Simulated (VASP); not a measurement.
# PbF₂: density of states

Fluorocronite (PbF₂) (space group Fm3̄m, No. 225), with a = 5.956 Å. Computed with PBE-D3(BJ) in VASP (10 × 10 × 10 k-points). The cell was relaxed with PBE-D3(BJ). Zero is the top of the valence band.

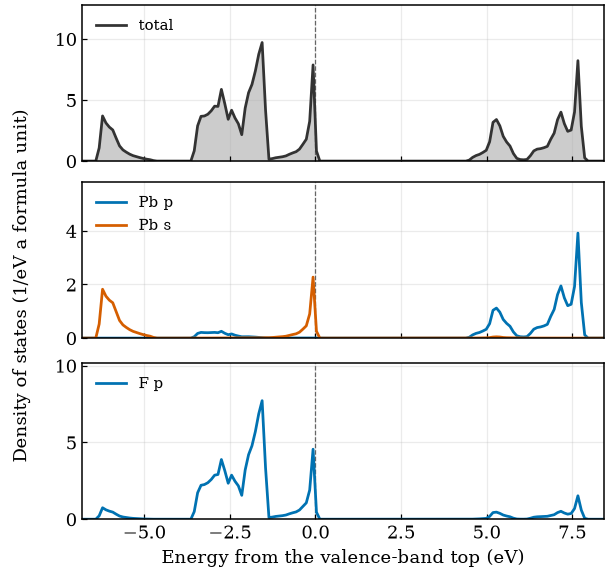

A gap of 4.43 eV parts the filled from the empty states on this mesh. The filled states reach without a break from zero down to about −3.5 eV and hold 12 electrons a formula unit; taken together they are mostly F p (about 70 %). The next group, from −6.3 to −4.7 eV, holds 2 electrons: mainly Pb s (about 50 %). The run's other 14 electrons a formula unit lie deeper. In the first eV above the gap the states are mainly Pb p (about 35 %). Gaps from PBE tend to be too small. The curves by orbital and the shares of the total count only what lies inside spheres round the atoms; the rest lies between them. No spin–orbit coupling is included, which for Pb changes the states noticeably. PbF₂ is reported in other crystal structures too.

Measured cost: 15 s on 2 MPI ranks of Intel Xeon 6975P-C (Granite Rapids), shared host (VASP, SCF and DOS, PBE+D3(BJ), PbF2, 3 atoms, k-mesh 10×10×10, cutoff 520 eV).
